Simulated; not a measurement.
**Run report: ZrS2, single-point calculation**

ZrS2 (3 atoms in the cell), computed with DFT PBE+D3(BJ), scalar-relativistic, plane waves, PAW, no spin polarisation.

The structure was made by swapping elements on the sites of another compound; it need not be a known phase. It belongs to a series of runs on one base structure; here: band edges sought over the zone. Figures and captions count atoms from 1; the log counts them from 0 in places.

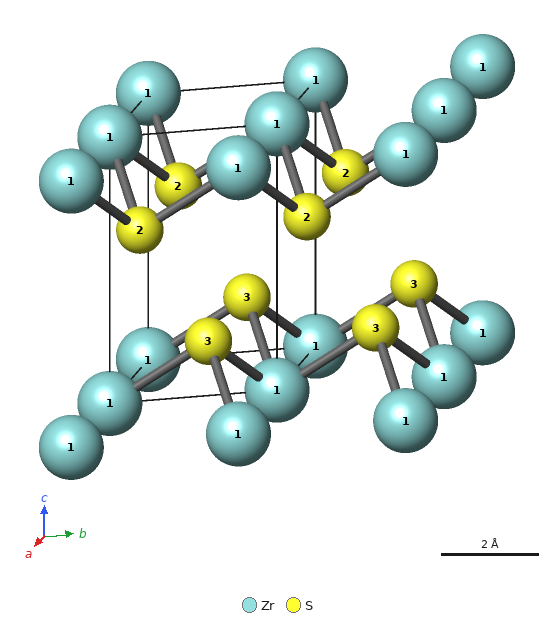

*The input geometry (ball-and-stick view of the cell of the calculation, repeated 2 × 2 × 1, seen slightly off an axis; atoms are numbered from 1 in the order of the input).*

The input
```yaml
crystal:
  lattice:
    - [3.6345999122, 0.0, 0.0]
    - [-1.8172999561, 3.1476558565, 0.0]
    - [0.0, 0.0, 5.7195308469]
  atoms:
    - { symbol: Zr, position: [0.0, 0.0, 0.0] }
    - { symbol: S, position: [0.6666666667, 0.3333333333, 0.7446399652] }
    - { symbol: S, position: [0.3333333333, 0.6666666667, 0.2553600348] }
basis:
  ecutwfc: 420
kpoints:
  mp_grid: { grid: [12, 12, 6] }
  band_path: { path: [VBM, CBM], npoints: 2 }
hamiltonian:
  xc: pbe
  dispersion: d3bj
scf:
  occupations: { method: gaussian, width: 0.02 }
output:
  forces: true
  stress: true
  eigenvalues: true
checkpoint:
  read: start.run
  write: ck
  compress: false
  write_wavefunctions: false
  write_every: 100000
```

Hardware: 1 thread of Intel Xeon (Emerald Rapids), 32 GiB of memory available, shared host.

Launched with:
```bash
dft run input.yaml --threads 1 --pin off --max-ram 2560MiB --backend cpu --events-out ev --progress --plain --runs-dir out
```

Log
```
Engine: dft, x86_64-unknown-linux-gnu
Pseudopotentials: kind: paw
Pseudopotential: Zr, paw, valence charge 12, recommended cutoff 420 eV (normal), Zr.paw
Pseudopotential: S, paw, valence charge 6, recommended cutoff 420 eV (normal), S.paw
Functional definition: PBE
  parameter kappa = 0.804
  parameter beta = 0.06672455060314922
  exchange = pbe_x(kappa = kappa, mu = beta*pi^2/3)
  correlation = pbe_c(beta = beta)
Crystal: 3 atoms, lattice volume = 65.434 Å³
Basis set: ecut = 420 eV, 1255 PW (Γ), exchange–correlation on 50×50×80 points (8 copies of the dense FFT grid, shifted against one another)
Bands: 16, of which v1, the nominal top of the filled ones, is band 12 counted from 1 (11 counted from 0)
Symmetry: 12 space group operations
Space group: P-3m1 (ITA 164), of the structure as read, at distance tolerance 4.0e-5 Å
k-points: 100 of 864
Non-local potential: Zr, projectors of the file, l = 0: 3, l = 1: 2, l = 2: 2, l = 3: 2
Non-local potential: S, projectors of the file, l = 0: 2, l = 1: 2, l = 2: 2
PAW form: soft (Blöchl's): semilocal exchange-correlation on the pseudo side does not see the compensation charge
PAW one-centre angular grid: Zr, 590 points (default); XC on 64 Gauss nodes
PAW one-centre angular grid: S, 110 points (default); XC on 64 Gauss nodes
Initial density: read from a saved state, or passed on in memory by an earlier SCF of this step, an earlier step, the calling program or the single point that the run made first
Initial wavefunctions: pseudopotential atomic-orbital guess
Functional: x = pbe(κ = 0.804, μ = 0.2195149727645171), c = pbe(β = 0.06672455060314922)
iter 1 solved again at ethr=1.67e-7 eV; its pass at ethr=3.10e-3 eV (dr2=4.00e-5 eV) is discarded
SCF iter   1: F=—  HF=-5993.669225 eV  |F-HF|=—  |Δ(HF+E_count)|=         —  Δρ=4.60e-7  dr2=9.77e-11  ethr=1.67e-7  ⟨swp⟩=3.1  Hψ=12855  notcnv=0
eigensolver tolerance schedule: the retry pair's looser diagonalisation over-reported the residual by 409764.99 of it (diagonalisation noise at an unbounded share of the residual, at the tolerance the schedule requests for it); recorded, not acted on — ethr = c·dr2/N_el stays at c = 1.0e-1
preconditioner: auto → Resta (q_TF=auto, 2.308 Å⁻¹)  ε∞=6.4  [insulator: Δε(μ)=0.658 eV  Ē_g=7.875 eV  σ=0.020 eV  W_gap=1.00  n_scr=22 (ndim 8)  ℏωp=18.4 eV  f_vac=0.008  D(μ)=0.00/eV (n_scr^D=0)  ε∞_Penn≈6.4]
SCF iter   2: F=-5993.669225 eV  HF=-5993.669225 eV  |F-HF|=1.00e-11  |Δ(HF+E_count)|=   5.20e-9  Δρ=2.66e-7  dr2=2.31e-11  ethr=1.00e-12  ⟨swp⟩=6.5  Hψ=7336  notcnv=0
SCF 1 converged in 2 iterations: F = -5993.669225 eV  dr2 = 2.31e-11
  greatest PAW one-centre occupation: 0.995 electrons in one spin orbital (limit 2), on the Zr atom at site 0 (counted from 0), in its partial waves of l = 0
NSCF: frozen V_eff on 34 k-points
NSCF: frozen V_eff on 34 k-points
NSCF: frozen V_eff on 34 k-points
NSCF: frozen V_eff on 34 k-points
NSCF: frozen V_eff on 19 k-points
NSCF: frozen V_eff on 13 k-points
NSCF: frozen V_eff on 11 k-points
NSCF: frozen V_eff on 11 k-points
NSCF: frozen V_eff on 11 k-points
NSCF: frozen V_eff on 7 k-points
NSCF: frozen V_eff on 3 k-points
SCF converged after 2 iterations
Free energy (F): -5993.669225 eV
Harris-Foulkes:  -5993.669225 eV  (|F-HF|=1.00e-11)
Internal energy: -5993.669225 eV  (E = F + TS)
E sigma→0 (E₀):  -5993.669225 eV
Fermi energy:    8.129938 eV
--- Per-component energies (eV) ---
  E_band       = -152.246789
  E_kinetic    = 547.692363
  E_local      = -1223.423579  (includes V_loc(G=0)·N_el)
  E_nonlocal   = 134.712567
  E_hartree    = 422.781943
  E_xc         = -357.274430
  E_vxc        = -367.531468  (∫ρ·V_xc dr)
  E_paw        = -4153.884558  (= ΣΔE_a)
  E_vpaw       = -89.260673  (= ΣTr[D̂ρ^β])
  E_aug_tail   = 0.000027  (compensation charges beyond the density's cutoff)
  E_ewald      = -1363.182940
  E_disp       = -1.090618  (pairwise vdW)
  E_smearing   = -0.000000  (= −TS)
  E_closure    = -0.000000  (closes the sum)
  Σ components = -5993.669225   (vs F -5993.669225, Δ=0.00e0)
--- Forces (eV/Å), atoms counted from 1 ---
  atom   1  Zr    -0.00000000     0.00000000     0.00000000
  atom   2  S     -0.00000000    -0.00000000    -0.00016750
  atom   3  S     -0.00000000     0.00000000     0.00016750
  max |Σ_I F_I| component: 2.78e-17 eV/Å
--- Stress (GPa, compression-positive) ---
        0.002946       0.000000       0.000000
        0.000000       0.002946      -0.000000
        0.000000      -0.000000       0.004867
  P = ⅓ Tr σ = 0.0036 GPa (0.036 kbar)
--- Band table (eV; the first three rows and the last of 100) ---
  k-point 0: bands = ["-41.3063", "-19.3839", "-19.2208", "-19.2208", "-5.2241", "-3.5940", "2.9933", "4.8243", "4.8243", "7.5581", "7.5581", "7.8012", "9.2114", "9.2114", "9.9147", "12.4297"]
  k-point 1: bands = ["-41.3063", "-19.3842", "-19.2208", "-19.2208", "-5.1548", "-3.7112", "3.2288", "4.8389", "4.8389", "7.2912", "7.5053", "7.5053", "9.1987", "9.1987", "10.0905", "12.5547"]
  k-point 2: bands = ["-41.3063", "-19.3847", "-19.2208", "-19.2208", "-4.9757", "-3.9816", "3.8394", "4.8693", "4.8693", "6.3060", "7.4027", "7.4027", "9.1726", "9.1726", "10.2707", "12.8205"]
  k-point 99: bands = ["-41.2820", "-19.4185", "-19.4185", "-19.3115", "-3.8352", "-3.8352", "3.9938", "3.9938", "4.5755", "5.4492", "5.8083", "5.8083", "10.0274", "10.4631", "10.4631", "13.3740"]
```

Key numbers

| quantity | value |
| --- | --- |
| outcome | converged |
| space group (tolerance 0.01 Å) | P-3m1 (164) |
| electrons treated | 24 |
| free energy | −5993.6692 eV |
| Fermi energy | 8.130 eV |
| gap on the k-point mesh | 0.66 eV |
| gap on the band path | 0.66 eV |
| pressure | 0.00 GPa |
| largest force (length of the vector) | under 0.001 eV/Å |
| wall time | 5.1 s |
| peak memory | 0.44 GiB |
